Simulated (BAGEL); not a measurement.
# NH (imidogen) at FCI/3-21G (density fitting with qzvpp-jkfit)

Aim: the vertical ionisation energy of NH (imidogen) at FCI/3-21G (density fitting with qzvpp-jkfit), from 2 runs. 

The results are computed with BAGEL 1.2.2.

6 further runs of the same task are left out: 6 set aside as unsound or not needed.

**What is known from experiment.**

Q: What is the bond length?
A: The isotope-independent Born–Oppenheimer equilibrium distance is 103.606721 ± 0.000013 pm, derived from a Dunham analysis of rotational and ro-vibrational data for NH, ¹⁵NH, ND and ¹⁵ND [1].

Q: What are the rotational constants of ¹⁵ND?
A: Millimetre and submillimetre-wave spectroscopy of a discharge in ¹⁵N₂, D₂ and argon, in a cell cooled by liquid nitrogen, gives B₀ = 261083.4809 ± 0.0096 MHz and B₁ = 253597.797 ± 0.024 MHz, with 1σ statistical errors [1]. Zero-point motion places B₀ about 1.4 % below the equilibrium constant, as half the step from B₀ to B₁ shows.

Q: How large is the spin-spin splitting?
A: For ¹⁵ND in v = 0, the same spectra give the electron spin-spin parameter λ₀ = 27544.852 ± 0.022 MHz [1]; the zero-field splitting D is 2λ.

Q: What are the hyperfine constants?
A: In v = 0 of ¹⁵ND, the Fermi contact constants b_F are −26.519 ± 0.020 MHz for ¹⁵N and −10.062 ± 0.021 MHz for D, and the dipolar constants c are 95.154 ± 0.056 MHz and 14.236 ± 0.078 MHz [1]. The deuterium quadrupole coupling eQq is 0.271 ± 0.093 MHz [1], so its 1σ error is about a third of the value.

Q: Where does NH emit?
A: A peak at 336.0 nm in the optical emission of an Ar/H₂/N₂ hollow cathode discharge is attributed, with reference to earlier work, to the A ³Π–X ³Σ⁻ band [2]. It is the position of an emission band, not a vertical excitation energy.

Sources

[1] "The rotational spectrum of $^{15}$ND. Isotopic-independent Dunham-type analysis of the imidogen radical" (2018, arXiv:1811.02370)
[2] "Generation of Ammonia in a Pulsed Hollow Cathode Discharge Operated in an Ar/H2/N2 Gas Mixture Detected by Fourier Transform Infrared" (2024, doi:10.1021/acssuschemeng.4c08054)

The runs below aren't set against these values.

## (1) The molecule

The species is NH (2 atoms), meant as a triplet with charge 0. SMILES: `[NH]`. Geometry: the measured bond length.

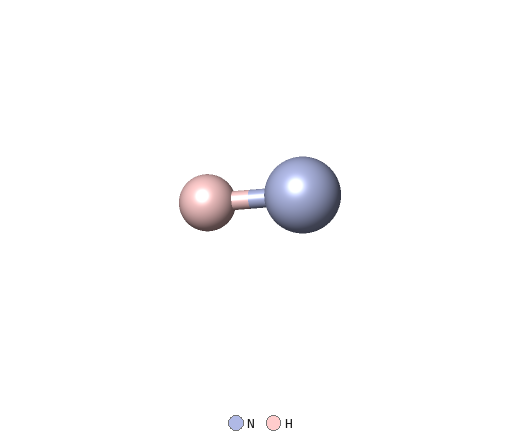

The structure, seen from a chosen angle (nitrogen light blue, hydrogen pink).

## (2) The energy at FCI/3-21G (density fitting with qzvpp-jkfit)

job.json

```json
{ "bagel": [

{
  "title": "molecule",
  "basis": "3-21g",
  "df_basis": "qzvpp-jkfit",
  "angstrom": true,
  "geometry": [
    { "atom": "N", "xyz": [    0.000000,    0.000000,    0.000000 ] },
    { "atom": "H", "xyz": [    0.000000,    0.000000,    1.036210 ] }
  ]
},
{
  "title": "hf"
},
{
  "title": "fci",
  "nstate": 1,
  "ncore": 1,
  "nspin": 2
}

]}
```

Run with:

```sh
$ BAGEL_NUM_THREADS=1 BAGEL job.json > job.out
```

What it wrote:

```text
* using 1 threads per process

  ===============================================================
  ===============================================================

  *** Geometry ***

  { "atom" : "N", "xyz" : [      0.000000,      0.000000,      0.000000 ] },
  { "atom" : "H", "xyz" : [      0.000000,      0.000000,      1.958153 ] },

  Number of auxiliary basis functions:       95

  Since a DF basis is specified, we compute 2- and 3-index integrals:
    o Being stored without compression. Storage requirement is 0.000 GB

  Number of basis functions:       11
  Number of electrons      :        8

    * METHOD: MOLECULE                             0.01

  *** RHF ***

  === Nuclear Repulsion ===
     3.5747970727

      * DIIS with orbital gradients will be used.

  === RHF iteration (3-21g) ===
      0        -54.53958632          0.02474391           0.00
      1        -54.54825832          0.00405313           0.00
      2        -54.54859927          0.00134789           0.00
      3        -54.54862304          0.00018766           0.00
      4        -54.54862391          0.00001988           0.00
      5        -54.54862392          0.00000325           0.00
      6        -54.54862392          0.00000030           0.00
      7        -54.54862392          0.00000003           0.00
      8        -54.54862392          0.00000000           0.00
    * SCF iteration converged.

    * Permanent dipole moment:
           (   -0.000000,     0.000000,    -0.716854) a.u.

    * METHOD: HF                                   0.02

  ---------------------------
        FCI calculation
  ---------------------------

  Performs exactly the same way as Knowles & Handy 1984 CPL

  o alpha-beta strings
      length:           255
  o size of the space
      determinant space:  9450
      spin-adapted space: 6930

  o single displacement lists (alpha)
      length:          5880
  o single displacement lists (beta)
      length:           810
 Constructing space of all determinants that can formed by removing 1 electron from 4 alpha and 2 beta electrons.

 Space is made up of 4 determinants.
  o forming links

     guess   0:   closed 11........           open ..11......

  === FCI iteration ===

      0  0       -54.63578095     5.01e-03      0.01
      1  0       -54.71888633     1.38e-03      0.01
      2  0       -54.72439988     4.07e-04      0.01
      3  0       -54.72484978     1.21e-04      0.01
      4  0       -54.72488601     3.19e-05      0.01
      5  0       -54.72488905     1.18e-05      0.01
      6  0       -54.72488945     3.24e-06      0.01
      7  0       -54.72488947     9.37e-07      0.01
      8  0       -54.72488948     2.41e-07      0.01
      9  0       -54.72488948     7.46e-08      0.01
     10  0       -54.72488948     2.25e-08      0.01
     11  0       -54.72488948     6.39e-09      0.01
     12  0       -54.72488948     1.57e-09      0.01
     13  0       -54.72488948     3.55e-10      0.01
     14  0 *     -54.72488948     7.35e-11      0.01

     * ci vector, state   0, <S^2> = 2.0000
       22aa......    -0.9780897575
       22a....a..     0.1179609113
       2.aa2.....     0.0560589756

    * METHOD: FCI                                  0.09

  ===============================================================
```

Wall time 0.28 s (1 thread of Arm Neoverse V2, shared host).

## (3) The doublet cation

Edit job.json of step 2 so:

```diff
@@ -13,3 +13,4 @@
 {
-  "title": "hf"
+  "title": "hf",
+  "charge": 2
 },
@@ -18,4 +19,5 @@
   "nstate": 1,
+  "charge": 1,
   "ncore": 1,
-  "nspin": 2
+  "nspin": 1
 }
```

Run with:

```sh
$ BAGEL_NUM_THREADS=1 BAGEL job.json > job.out
```

What it wrote:

```text
* using 1 threads per process

  ===============================================================
  ===============================================================

  *** Geometry ***

  { "atom" : "N", "xyz" : [      0.000000,      0.000000,      0.000000 ] },
  { "atom" : "H", "xyz" : [      0.000000,      0.000000,      1.958153 ] },

  Number of auxiliary basis functions:       95

  Since a DF basis is specified, we compute 2- and 3-index integrals:
    o Being stored without compression. Storage requirement is 0.000 GB

  Number of basis functions:       11
  Number of electrons      :        8

    * METHOD: MOLECULE                             0.01

  *** RHF ***

  === Nuclear Repulsion ===
     3.5747970727

      * DIIS with orbital gradients will be used.

  === RHF iteration (3-21g) ===
      0        -53.06026376          0.10410029           0.00
      1        -53.20658418          0.00967394           0.00
      2        -53.20896166          0.00246705           0.00
      3        -53.20911015          0.00025344           0.00
      4        -53.20911148          0.00001695           0.00
      5        -53.20911149          0.00000161           0.00
      6        -53.20911149          0.00000007           0.00
      7        -53.20911149          0.00000001           0.00
    * SCF iteration converged.

    * Permanent dipole moment:
           (   -0.000000,    -0.000000,    -0.848962) a.u.

    * METHOD: HF                                   0.02

  ---------------------------
        FCI calculation
  ---------------------------

  Performs exactly the same way as Knowles & Handy 1984 CPL

  o alpha-beta strings
      length:           165
  o size of the space
      determinant space:  5400
      spin-adapted space: 3300

  o single displacement lists (alpha)
      length:          2880
  o single displacement lists (beta)
      length:           810
 Constructing space of all determinants that can formed by removing 1 electron from 3 alpha and 2 beta electrons.

 Space is made up of 4 determinants.
  o forming links

     guess   0:   closed 11........           open ..1.......

  === FCI iteration ===

      0  0       -54.13952558     7.02e-03      0.00
      1  0       -54.24890049     2.35e-03      0.00
      2  0       -54.25868862     5.65e-04      0.00
      3  0       -54.25919051     1.33e-04      0.00
      4  0       -54.25922057     3.20e-05      0.00
      5  0       -54.25922255     1.02e-05      0.00
      6  0       -54.25922280     3.58e-06      0.00
      7  0       -54.25922282     8.48e-07      0.00
      8  0       -54.25922282     1.75e-07      0.00
      9  0       -54.25922282     3.86e-08      0.00
     10  0       -54.25922282     9.15e-09      0.00
     11  0       -54.25922282     3.60e-09      0.00
     12  0       -54.25922282     8.91e-10      0.00
     13  0       -54.25922282     1.56e-10      0.00
     14  0 *     -54.25922282     2.69e-11      0.00

     * ci vector, state   0, <S^2> = 0.7500
       22a.......     0.9576276573
       2aa.b.....    -0.1105864714
       2.a2......     0.1076934531
       2ba.a.....     0.1000133351
       .2a2......     0.0795347769
       a2a.b.....     0.0780535569
       2aa.....b.    -0.0637175195
       aba2......     0.0548813330
       2ba.....a.     0.0545898516

    * METHOD: FCI                                  0.04

  ===============================================================
```

It took 0.22 s on 1 thread of Arm Neoverse V2, shared host.

## (4) What came out

At FCI/3-21G (density fitting with qzvpp-jkfit), 1 core orbital frozen:

| quantity | value |
| --- | --- |
| triplet NH: total energy | -54.72489 Eh |
| doublet cation: total energy | -54.25922 Eh |
| vertical ionisation energy (to the doublet cation) | 12.671 eV |

In words: Removing an electron at fixed nuclei costs 12.67 eV (1223 kJ/mol).
